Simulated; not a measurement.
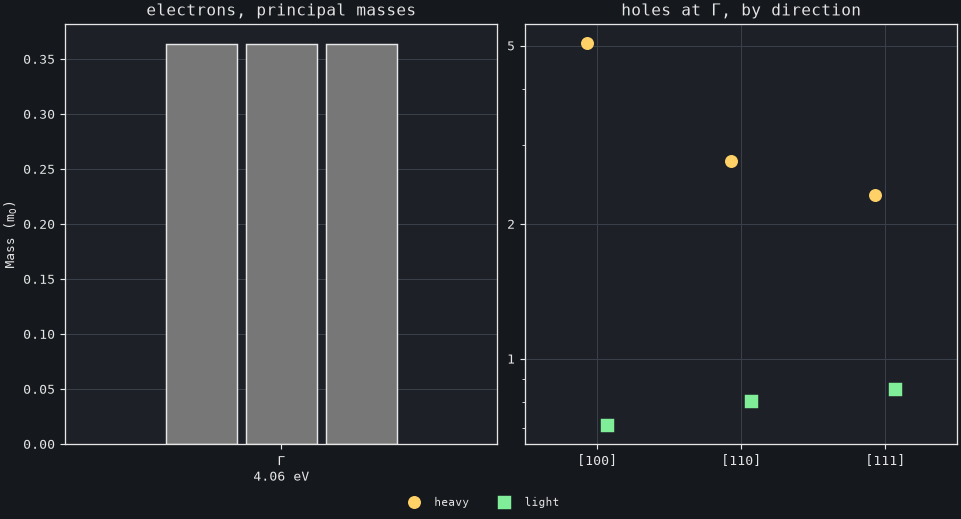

Effective masses at the band extrema of rocksalt RbBr, space group Fm-3m (No. 225), 2 atoms in the primitive cell, in a cell relaxed beforehand (cubic a = 6.850 Å), in units of the free-electron mass, from finite differences of the levels. Left, the three principal masses of each conduction valley, with its energy above the valence top; right, the masses of the bands that meet at the valence top. Each mass comes from the mean inverse mass of a pair of spin states, which spin-orbit coupling splits away from the extremum where the crystal has no centre of inversion.

Level of theory: PBEsol, all-electron LAPW, spin-orbit coupling, no magnetisation, 6×6×6 k mesh, fixed occupations.

What are the masses of the lowest valley?

Answer. It lies at Γ, 4.06 eV above the valence top, and is isotropic with m* = 0.363.

How do the hole masses depend on direction?

Answer. Along [100] 5.06 and 0.712; along [110] 2.77 and 0.806; along [111] 2.32 and 0.854. In the Luttinger form that is γ1 = 0.80, γ2 = 0.30 and γ3 = 0.18.

Not shown: a further valence band at Γ, 0.502 eV under the top.

LDA, GGA and most meta-GGA functionals understate gaps. An understated gap makes light masses too light.

Timing: the run behind this (2 atoms in its input) took 34 s on one thread of Arm Neoverse V2, with a peak memory of 0.33 GiB. The command was `dft run input.yaml --threads 1 --pin off --max-ram 3072MiB --backend cpu --events-out ev --progress --plain --runs-dir out`. The host was shared, so the time is rough. The program was a development build.
